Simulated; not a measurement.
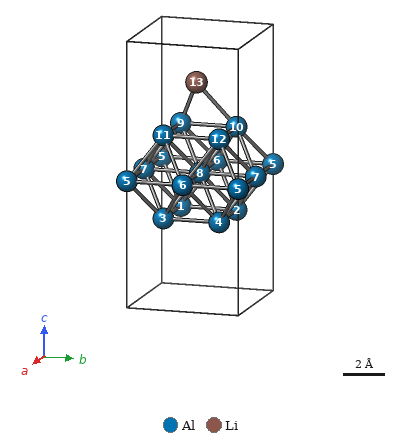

**Figure 1.** The input geometry (ball-and-stick view of the cell of the calculation, with the vacuum cut short, seen slightly off an axis; atoms are numbered from 1 in the order of the input). An atom can appear more than once, as a periodic image. Near neighbours in the periodic cell (some may lie outside the picture): Al has 8 Al at 2.86 to 2.91 Å; Al has 12 Al at 2.86 to 2.91 Å; Al has 8 Al at 2.86 to 2.91 Å and 1 Li at 2.45 to 2.96 Å; Li has 2 Al at 2.45 to 2.96 Å.

LiAl$_{12}$: geometry relaxation

LiAl$_{12}$ (slab, 13 atoms in the cell), computed with DFT PBE, scalar-relativistic, plane waves, PAW, PAW set soft_1, no spin polarisation.

The structure derives from an entry of the Crystallography Open Database. The input holds or restrains some coordinates. Forces given for the steps count only the free coordinates. Figures and captions count atoms from 1; the log counts them from 0 in places.

**Input**
```yaml
crystal:
  lattice:
    - [5.7135165838, 0.0, 0.0]
    - [0.0, 5.7135165838, 0.0]
    - [0.0, 0.0, 19.6746954281]
  atoms:
    - { symbol: Al, position: [0.25, 0.25, 0.2033068321] }
    - { symbol: Al, position: [0.25, 0.75, 0.2033068321] }
    - { symbol: Al, position: [0.75, 0.25, 0.2033068321] }
    - { symbol: Al, position: [0.75, 0.75, 0.2033068321] }
    - { symbol: Al, position: [0.0, 0.0, 0.3092728605] }
    - { symbol: Al, position: [0.0, 0.5, 0.3092728605] }
    - { symbol: Al, position: [0.5, 0.0, 0.3092728605] }
    - { symbol: Al, position: [0.5, 0.5, 0.3092728605] }
    - { symbol: Al, position: [0.25, 0.25, 0.4154928577] }
    - { symbol: Al, position: [0.25, 0.75, 0.4154928577] }
    - { symbol: Al, position: [0.75, 0.25, 0.4154928577] }
    - { symbol: Al, position: [0.75, 0.75, 0.4154928577] }
    - { symbol: Li, position: [0.3333333333, 0.4166666667, 0.5279016228] }
basis:
  ecutwfc: 420
kpoints:
  mp_grid: { grid: [5, 5, 1] }
hamiltonian:
  xc: pbe
  pseudopotentials: { kind: paw, paw: { folder: soft_1 } }
scf:
  occupations: { method: gaussian, width: 0.1 }
output:
  forces: true
  eigenvalues: true
relax:
  adjacent_minimum: "off"
  f_tol: 0.025
  max_steps: 16
  constraints:
    - { sites: [0, 1, 2, 3, 4, 5, 6, 7, 8, 9, 10, 11] }
    - { sites: [12], fix: xy }
efield:
  axis: 3
  dipole_correction: true
  ramp_width: 0.04
```

Run on 4 threads of Arm Neoverse N1, 98 GiB of memory available, shared host.

Launch command:
```bash
dft run input.yaml --threads 4 --pin off --max-ram 12288MiB --backend cpu --events-out ev --progress --plain --runs-dir out
```

**Output**
```
Engine: dft, aarch64-unknown-linux-gnu
Pseudopotentials: kind: paw
Pseudopotential: Al, paw, valence charge 3, recommended cutoff 420 eV (normal), [file]
Pseudopotential: Li, paw, valence charge 3, recommended cutoff 420 eV (normal), [file]
Functional definition: PBE
  parameter kappa = 0.804
  parameter beta = 0.06672455060314922
  exchange = pbe_x(kappa = kappa, mu = beta*pi^2/3)
  correlation = pbe_c(beta = beta)
Crystal: 13 atoms, lattice volume = 642.266 Å³
Basis set: ecut = 420 eV, 12653 PW (Γ), exchange–correlation on 80×80×270 points (8 copies of the dense FFT grid, shifted against one another)
Bands: 33, of which v1, the nominal top of the filled ones, is band 20 counted from 1 (19 counted from 0)
Symmetry: 1 space group operations
Space group: P1 (ITA 1), of the structure as read, at distance tolerance 8.6e-5 Å
k-points: 13 of 25 (time reversal used)
Non-local potential: Al, projectors of the file, l = 0: 2, l = 1: 2, l = 2: 1
Non-local potential: Li, projectors of the file, l = 0: 3, l = 1: 2, l = 2: 1
PAW form: soft (Blöchl's): semilocal exchange-correlation on the pseudo side does not see the compensation charge
PAW one-centre angular grid: Al, 110 points (default); XC on 64 Gauss nodes
PAW one-centre angular grid: Li, 110 points (default); XC on 96 Gauss nodes
Initial density: superposition of atomic densities (neutral atoms: chi_scale 0, normalization atom)
Initial wavefunctions: pseudopotential atomic-orbital guess
Functional: x = pbe(κ = 0.804, μ = 0.2195149727645171), c = pbe(β = 0.06672455060314922)
SCF iter   1: F=—  HF=-6653.402434 eV  |F-HF|=—  |Δ(HF+E_count)|=         —  Δρ=1.46e-2  dr2=1.02e1  ethr=3.10e-3  p=0.000 e·Å  D=2.21e-7 V/Å  ΔV_dip=-0.00 eV  dr2_dipole=1.87e-1  V_vac-E_F(+/−)=6.15/6.15 eV  ⟨swp⟩=10.8  Hψ=2782  notcnv=0
efield: sawtooth ramp at fractional position 0.8456 (placed from the atoms, in the widest stretch of the axis that holds none; the zero of the levels goes with the place), width 0.0400; the density the first Hamiltonian is built on has a dipole p = 0.000 e·Å; the dipole correction subtracts the counter field D = 2.21e-7 V/Å, which shifts the + side's vacuum level by -0.00 eV against the − side's; the planar-averaged density in the ramp window peaks in size at 4.2e-7 e/Å³
preconditioner: auto → LDOS  [metal: Δε(μ)=0.062 eV  Ē_g=6.171 eV  σ=0.100 eV  W_gap=0.33  n_scr=66 (ndim 8)  ℏωp=8.9 eV  f_vac=0.451  D(μ)=4.17/eV (n_scr^D=6)  β→1.0]
SCF iter   2: F=—  HF=-6656.448761 eV  |F-HF|=—  |Δ(HF+E_count)|=    3.05e0  Δρ=1.97e-2  dr2=9.40e1  ethr=3.10e-3  p=0.802 e·Å  D=2.26e-1 V/Å  ΔV_dip=-4.44 eV  dr2_dipole=5.30e1  V_vac-E_F(+/−)=-1.04/3.40 eV  ⟨swp⟩=16.1  Hψ=3762  notcnv=0  defer=53  recentre
SCF iter   3: F=—  HF=-6652.033359 eV  |F-HF|=—  |Δ(HF+E_count)|=    4.42e0  Δρ=8.18e-3  dr2=3.61e0  ethr=3.10e-3  p=0.074 e·Å  D=2.08e-2 V/Å  ΔV_dip=-0.41 eV  dr2_dipole=3.40e-1  V_vac-E_F(+/−)=5.15/5.54 eV  ⟨swp⟩=8.5  Hψ=1971  notcnv=0  defer=67
SCF iter   4: F=—  HF=-6651.301756 eV  |F-HF|=—  |Δ(HF+E_count)|=   7.32e-1  Δρ=1.69e-3  dr2=6.27e-1  ethr=3.10e-3  p=-0.010 e·Å  D=-2.91e-3 V/Å  ΔV_dip=0.06 eV  dr2_dipole=3.39e-1  V_vac-E_F(+/−)=4.63/4.58 eV  ⟨swp⟩=3.9  Hψ=781  notcnv=0  defer=77
SCF iter   5: F=—  HF=-6651.200934 eV  |F-HF|=—  |Δ(HF+E_count)|=   1.01e-1  Δρ=8.91e-4  dr2=2.19e-1  ethr=1.61e-3  p=0.060 e·Å  D=1.69e-2 V/Å  ΔV_dip=-0.33 eV  dr2_dipole=1.83e-1  V_vac-E_F(+/−)=4.04/4.39 eV  ⟨swp⟩=3.4  Hψ=429  notcnv=0  defer=85
SCF iter   6: F=—  HF=-6651.128682 eV  |F-HF|=—  |Δ(HF+E_count)|=   7.23e-2  Δρ=4.53e-4  dr2=3.26e-2  ethr=5.60e-4  p=0.265 e·Å  D=7.46e-2 V/Å  ΔV_dip=-1.47 eV  dr2_dipole=3.46e-2  V_vac-E_F(+/−)=2.86/4.34 eV  ⟨swp⟩=4.2  Hψ=607  notcnv=0  defer=87
SCF iter   7: F=—  HF=-6651.120226 eV  |F-HF|=—  |Δ(HF+E_count)|=   8.46e-3  Δρ=4.57e-4  dr2=1.29e-2  ethr=8.36e-5  p=0.515 e·Å  D=1.45e-1 V/Å  ΔV_dip=-2.85 eV  dr2_dipole=1.03e-2  V_vac-E_F(+/−)=1.53/4.38 eV  ⟨swp⟩=4.5  Hψ=809  notcnv=0  defer=85
SCF iter   8: F=—  HF=-6651.152604 eV  |F-HF|=—  |Δ(HF+E_count)|=   3.24e-2  Δρ=5.89e-4  dr2=1.03e-1  ethr=3.32e-5  p=0.710 e·Å  D=2.00e-1 V/Å  ΔV_dip=-3.93 eV  dr2_dipole=9.85e-2  V_vac-E_F(+/−)=0.42/4.35 eV  ⟨swp⟩=4.7  Hψ=921  notcnv=0  defer=84
SCF iter   9: F=—  HF=-6651.122915 eV  |F-HF|=—  |Δ(HF+E_count)|=   2.97e-2  Δρ=2.60e-4  dr2=2.16e-2  ethr=3.32e-5  p=0.579 e·Å  D=1.63e-1 V/Å  ΔV_dip=-3.21 eV  dr2_dipole=1.94e-2  V_vac-E_F(+/−)=1.14/4.34 eV  ⟨swp⟩=4.2  Hψ=777  notcnv=0  defer=79
SCF iter  10: F=—  HF=-6651.117400 eV  |F-HF|=—  |Δ(HF+E_count)|=   5.51e-3  Δρ=4.95e-5  dr2=5.62e-4  ethr=3.32e-5  p=0.477 e·Å  D=1.34e-1 V/Å  ΔV_dip=-2.65 eV  dr2_dipole=4.03e-4  V_vac-E_F(+/−)=1.70/4.35 eV  ⟨swp⟩=3.0  Hψ=745  notcnv=0  defer=75
SCF iter  11: F=—  HF=-6651.117618 eV  |F-HF|=—  |Δ(HF+E_count)|=   2.17e-4  Δρ=1.14e-5  dr2=2.52e-6  ethr=1.44e-6  p=0.461 e·Å  D=1.30e-1 V/Å  ΔV_dip=-2.55 eV  dr2_dipole=4.55e-7  V_vac-E_F(+/−)=1.80/4.35 eV  ⟨swp⟩=2.6  Hψ=601  notcnv=0  defer=75
SCF iter  12: F=-6651.117635 eV  HF=-6651.117635 eV  |F-HF|=3.62e-7  |Δ(HF+E_count)|=   1.72e-5  Δρ=3.33e-6  dr2=3.98e-7  ethr=6.47e-9  p=0.460 e·Å  D=1.30e-1 V/Å  ΔV_dip=-2.55 eV  dr2_dipole=1.68e-7  V_vac-E_F(+/−)=1.80/4.35 eV  ⟨swp⟩=26.4  Hψ=3992  notcnv=0
SCF 1 converged in 12 iterations: F = -6651.117635 eV  dr2 = 3.98e-7
  greatest PAW one-centre occupation: 1.000 electrons in one spin orbital (limit 2), on the Li atom at site 12 (counted from 0), in its partial waves of l = 0
relax step   1: F+E_penalty+E_count = -6651.11763460 eV  Δ(F+E_penalty+E_count) = +0.000e0 eV  max|allowed force component| = 3.603e-2 eV/Å  Δτ_max = 0.0000 Å  (12 SCF iters, dr2 threshold 1.56e-5 eV, accepted)
Initial density: handed on by an earlier stage of this run
Initial wavefunctions: those handed on with the density
iter 1 solved again at ethr=9.39e-7 eV; its pass at ethr=3.10e-3 eV (dr2=3.66e-4 eV) is discarded
SCF iter   1: F=—  HF=-6651.117867 eV  |F-HF|=—  |Δ(HF+E_count)|=         —  Δρ=1.19e-4  dr2=3.75e-4  ethr=9.39e-7  p=0.460 e·Å  D=1.30e-1 V/Å  ΔV_dip=-2.55 eV  dr2_dipole=1.59e-4  V_vac-E_F(+/−)=1.80/4.35 eV  ⟨swp⟩=1.8  Hψ=1237  notcnv=0  defer=29
efield: sawtooth ramp at fractional position 0.8456 (handed on by an earlier solve), width 0.0400; the density the first Hamiltonian is built on has a dipole p = 0.460 e·Å; the dipole correction subtracts the counter field D = 1.30e-1 V/Å, which shifts the + side's vacuum level by -2.55 eV against the − side's; the planar-averaged density in the ramp window peaks in size at 2.2e-6 e/Å³
preconditioner: auto → LDOS  [insulator: Δε(μ)=0.271 eV  Ē_g=5.710 eV  σ=0.100 eV  W_gap=0.60  n_scr=66 (ndim 8)  ℏωp=8.9 eV  f_vac=0.498  D(μ)=4.87/eV (n_scr^D=18)  ε∞_Penn≈3.4  β→1.0]
SCF iter   2: F=—  HF=-6651.117874 eV  |F-HF|=—  |Δ(HF+E_count)|=   6.92e-6  Δρ=3.00e-5  dr2=2.57e-5  ethr=9.39e-7  p=0.464 e·Å  D=1.31e-1 V/Å  ΔV_dip=-2.57 eV  dr2_dipole=3.67e-6  V_vac-E_F(+/−)=1.78/4.35 eV  ⟨swp⟩=2.2  Hψ=492  notcnv=0  defer=29
SCF iter   3: F=—  HF=-6651.117776 eV  |F-HF|=—  |Δ(HF+E_count)|=   9.87e-5  Δρ=8.97e-6  dr2=1.58e-6  ethr=6.59e-8  p=0.464 e·Å  D=1.31e-1 V/Å  ΔV_dip=-2.57 eV  dr2_dipole=9.42e-9  V_vac-E_F(+/−)=1.78/4.35 eV  ⟨swp⟩=2.2  Hψ=544  notcnv=0  defer=29
SCF iter   4: F=—  HF=-6651.117776 eV  |F-HF|=—  |Δ(HF+E_count)|=   2.39e-7  Δρ=2.66e-6  dr2=1.59e-7  ethr=4.06e-9  p=0.464 e·Å  D=1.31e-1 V/Å  ΔV_dip=-2.57 eV  dr2_dipole=1.65e-8  V_vac-E_F(+/−)=1.78/4.35 eV  ⟨swp⟩=2.2  Hψ=582  notcnv=0  defer=29
SCF iter   5: F=-6651.117776 eV  HF=-6651.117776 eV  |F-HF|=5.88e-9  |Δ(HF+E_count)|=   5.43e-8  Δρ=8.15e-7  dr2=2.14e-8  ethr=2.56e-10  p=0.464 e·Å  D=1.31e-1 V/Å  ΔV_dip=-2.57 eV  dr2_dipole=1.68e-9  V_vac-E_F(+/−)=1.78/4.35 eV  ⟨swp⟩=14.3  Hψ=2428  notcnv=0
SCF 2 converged in 5 iterations: F = -6651.117776 eV  dr2 = 2.14e-8
relax step   2: F+E_penalty+E_count = -6651.11777580 eV  Δ(F+E_penalty+E_count) = -1.412e-4 eV  max|allowed force component| = 1.674e-2 eV/Å  Δτ_max = 0.0147 Å  (5 SCF iters, accepted)
```

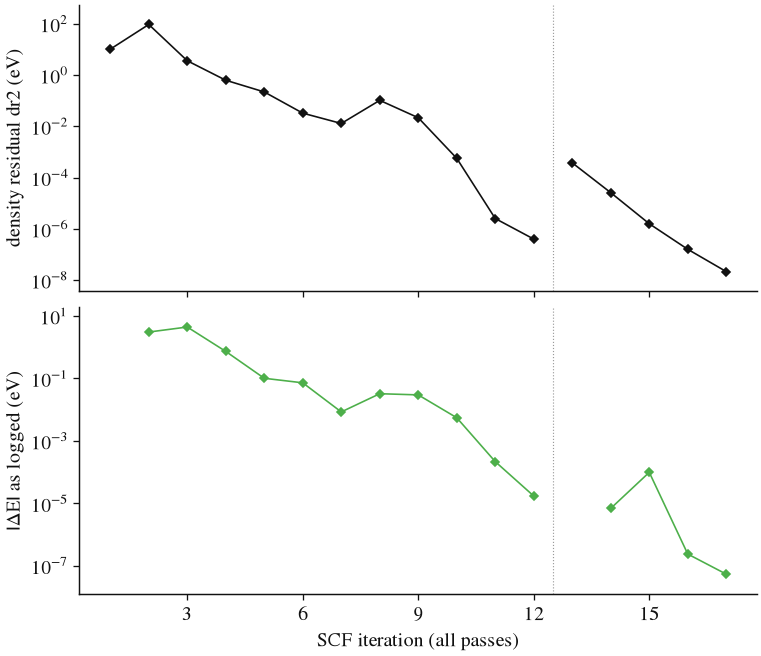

**Figure 2.** Convergence of the self-consistent field: density residual dr2 and size of the energy change against the SCF iteration. The dotted lines part the SCF passes of the relaxation: geometry steps, rejected trials and re-solves on a re-selected basis. The passes take 12 and 5 iterations.

```
SCF converged after 5 iterations
Free energy (F): -6651.117776 eV
Harris-Foulkes:  -6651.117776 eV  (|F-HF|=5.88e-9)
Internal energy: -6651.093422 eV  (E = F + TS)
E sigma→0 (E₀):  -6651.105599 eV
Entropy (-TS):   -0.024354 eV (-1.873 meV/atom)
Fermi energy:    0.492996 eV
Dipole field:    D = 0.130686 V/Å  (p = 0.463854 e·Å, saw-weighted, corrected)
Work function:   Φ+ = 1.7777 eV   Φ− = 4.3489 eV
Levels:          The Fermi level and band energies are counted from a zero that moves with the ramp; work functions are not
--- Per-component energies (eV) ---
  E_band       = -219.642983
  E_kinetic    = 263.461334
  E_local      = -5691.655251  (includes V_loc(G=0)·N_el)
  E_nonlocal   = 101.962756
  E_hartree    = 2752.695185
  E_xc         = -448.107219
  E_vxc        = -343.983057  (∫ρ·V_xc dr)
  E_paw        = -5656.125711  (= ΣΔE_a)
  E_vpaw       = -58.834902  (= ΣTr[D̂ρ^β])
  E_aug_tail   = 0.000234  (compensation charges beyond the density's cutoff)
  E_efield     = 0.030310  (sawtooth field / dipole correction)
  E_vefield    = 4.009332  (∫n·V_field dr)
  E_ewald      = 2026.644941
  E_smearing   = -0.024354  (= −TS)
  E_closure    = -0.000000  (closes the sum)
  Σ components = -6651.117776   (vs F -6651.117776, Δ=0.00e0)
--- Forces (eV/Å), atoms counted from 1 ---
  atom   1  Al     0.01114858    -0.00132898     0.00685114
  atom   2  Al     0.02761241     0.00434944     0.01259663
  atom   3  Al    -0.00788212     0.04867863     0.01450233
  atom   4  Al    -0.02430386    -0.04573098     0.01347090
  atom   5  Al     0.04097557     0.01617665     0.07617243
  atom   6  Al     0.00966657    -0.01657909     0.07974493
  atom   7  Al    -0.03612179     0.00321939     0.09267719
  atom   8  Al    -0.02214027    -0.01399001     0.05799071
  atom   9  Al    -0.17021882    -0.32565498    -0.71176446
  atom  10  Al    -0.01275029    -0.00965057     0.08287774
  atom  11  Al    -0.05279500     0.01466189     0.16238056
  atom  12  Al    -0.03089833    -0.02534129     0.12925879
  atom  13  Li     0.26769929     0.35118186    -0.01674325
  max |Σ_I F_I| component: 1.56e-5 eV/Å
--- Band table (eV; the first three rows and the last of 13) ---
  k-point 0: bands = ["-47.7752", "-9.6425", "-7.5783", "-5.2610", "-5.2541", "-5.1451", "-5.1349", "-4.5026", "-3.3116", "-3.2826", "-3.0860", "-3.0602", "-1.6911", "-1.4821", "-1.4794", "-0.5845", "-0.5097", "-0.2755", "0.0721", "0.2414", "0.2914", "0.4419", "0.4447", "0.9163", "1.7339", "1.9797", "2.0572", "2.0850", "2.4006", "2.9926", "3.1001", "3.1756", "3.3718"]
  k-point 1: bands = ["-47.7752", "-9.4621", "-7.4002", "-6.7834", "-5.0846", "-4.9644", "-4.7574", "-4.3217", "-3.2851", "-3.1192", "-2.9065", "-2.5389", "-2.4341", "-1.7615", "-1.5063", "-1.2912", "-0.5725", "-0.4815", "-0.3400", "0.4295", "0.9580", "1.0780", "1.1071", "1.3570", "1.7365", "2.0852", "2.3010", "2.5610", "2.6853", "3.0721", "3.1562", "3.2749", "3.3106"]
  k-point 2: bands = ["-47.7752", "-8.9225", "-8.0275", "-6.8666", "-5.9814", "-4.5650", "-4.4420", "-3.8065", "-3.7041", "-3.5837", "-2.9269", "-2.5871", "-2.4080", "-1.7214", "-1.5862", "-1.0748", "-1.0135", "-0.2304", "0.1486", "0.8983", "0.9655", "1.0159", "1.3866", "1.5787", "1.7203", "2.4484", "2.7751", "3.1239", "3.2525", "3.3863", "3.4659", "3.5116", "3.6625"]
  k-point 12: bands = ["-47.7752", "-8.7430", "-7.8491", "-6.6893", "-6.0779", "-5.8051", "-5.2026", "-4.0602", "-3.6225", "-3.1921", "-2.7438", "-2.6079", "-1.8026", "-1.0867", "-0.9058", "-0.8304", "-0.6269", "-0.2275", "-0.0144", "0.1630", "1.1208", "1.5320", "1.6086", "1.7055", "1.9116", "2.3050", "2.4769", "2.7528", "3.1021", "3.2836", "3.5198", "3.8102", "3.9585"]
--- Relaxed structure (2 steps of the walk, 2 accepted, 0 SCFs on fresh bases) ---
  F+E_penalty+E_count = -6651.11777580 eV   max|allowed force component| = 1.674e-2 eV/Å
  atoms:
    - { symbol: Al, position: [0.25, 0.25, 0.20330683210000003] }
    - { symbol: Al, position: [0.25, 0.75, 0.20330683210000003] }
    - { symbol: Al, position: [0.75, 0.25, 0.20330683210000003] }
    - { symbol: Al, position: [0.75, 0.75, 0.20330683210000003] }
    - { symbol: Al, position: [0.0, 0.0, 0.3092728605] }
    - { symbol: Al, position: [0.0, 0.5, 0.3092728605] }
    - { symbol: Al, position: [0.5, 0.0, 0.3092728605] }
    - { symbol: Al, position: [0.5, 0.5, 0.3092728605] }
    - { symbol: Al, position: [0.25, 0.25, 0.4154928577] }
    - { symbol: Al, position: [0.25, 0.75, 0.4154928577] }
    - { symbol: Al, position: [0.75, 0.25, 0.4154928577] }
    - { symbol: Al, position: [0.75, 0.75, 0.4154928577] }
    - { symbol: Li, position: [0.3333333333, 0.4166666667000001, 0.5286496072108344] }
```

**Trajectory as extended XYZ (Å, eV, eV/Å), 2 frames, from step=1 to step=2**
```
13
Lattice="5.7135 0.0000 0.0000 0.0000 5.7135 0.0000 0.0000 0.0000 19.6747" Properties=species:S:1:pos:R:3:forces:R:3 step=1 energy=-6651.11763
Al    1.4284    1.4284    4.0000    0.0111  -0.0020   0.0061
Al    1.4284    4.2851    4.0000    0.0279   0.0051   0.0120
Al    4.2851    1.4284    4.0000   -0.0077   0.0492   0.0139
Al    4.2851    4.2851    4.0000   -0.0245  -0.0462   0.0132
Al    0.0000    0.0000    6.0848    0.0417   0.0163   0.0764
Al    0.0000    2.8568    6.0848    0.0089  -0.0168   0.0790
Al    2.8568    0.0000    6.0848   -0.0368   0.0027   0.0925
Al    2.8568    2.8568    6.0848   -0.0219  -0.0139   0.0565
Al    1.4284    1.4284    8.1747   -0.1795  -0.3438  -0.7527
Al    1.4284    4.2851    8.1747   -0.0138  -0.0063   0.0769
Al    4.2851    1.4284    8.1747   -0.0532   0.0151   0.1617
Al    4.2851    4.2851    8.1747   -0.0316  -0.0262   0.1288
Li    1.9045    2.3806   10.3863    0.2792   0.3668   0.0360
13
Lattice="5.7135 0.0000 0.0000 0.0000 5.7135 0.0000 0.0000 0.0000 19.6747" Properties=species:S:1:pos:R:3:forces:R:3 step=2 energy=-6651.11778
Al    1.4284    1.4284    4.0000    0.0111  -0.0013   0.0069
Al    1.4284    4.2851    4.0000    0.0276   0.0043   0.0126
Al    4.2851    1.4284    4.0000   -0.0079   0.0487   0.0145
Al    4.2851    4.2851    4.0000   -0.0243  -0.0457   0.0135
Al    0.0000    0.0000    6.0848    0.0410   0.0162   0.0762
Al    0.0000    2.8568    6.0848    0.0097  -0.0166   0.0797
Al    2.8568    0.0000    6.0848   -0.0361   0.0032   0.0927
Al    2.8568    2.8568    6.0848   -0.0221  -0.0140   0.0580
Al    1.4284    1.4284    8.1747   -0.1702  -0.3257  -0.7118
Al    1.4284    4.2851    8.1747   -0.0127  -0.0097   0.0829
Al    4.2851    1.4284    8.1747   -0.0528   0.0147   0.1624
Al    4.2851    4.2851    8.1747   -0.0309  -0.0253   0.1293
Li    1.9045    2.3806   10.4010    0.2677   0.3512  -0.0167
```

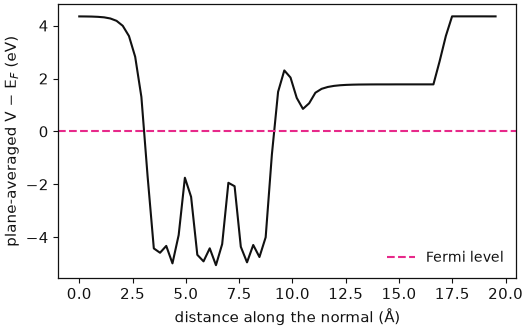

**Figure 3.** Plane average of the electrostatic potential energy of an electron across the cell, from the Fermi level. The vacuum level lies 1.78 eV above the Fermi level on the upper side and 4.35 eV on the lower.

**Summary**

| quantity | value |
| --- | --- |
| outcome | converged under the restraints of the input |
| electrons treated | 39 |
| free energy | −6651.1178 eV |
| work function, top face | 1.78 eV |
| work function, bottom face | 4.35 eV |
| Fermi energy | 0.493 eV |
| gap on the k-point mesh | none (metallic) |
| final volume | 642.27 Å³ |
| work function (upper face) | 1.78 eV |
| largest force (length of the vector) at the end, held atoms and coordinates included | 0.801 eV/Å |
| wall time | 37 s (CPU time 2.3 min) |
| peak memory | 0.96 GiB |
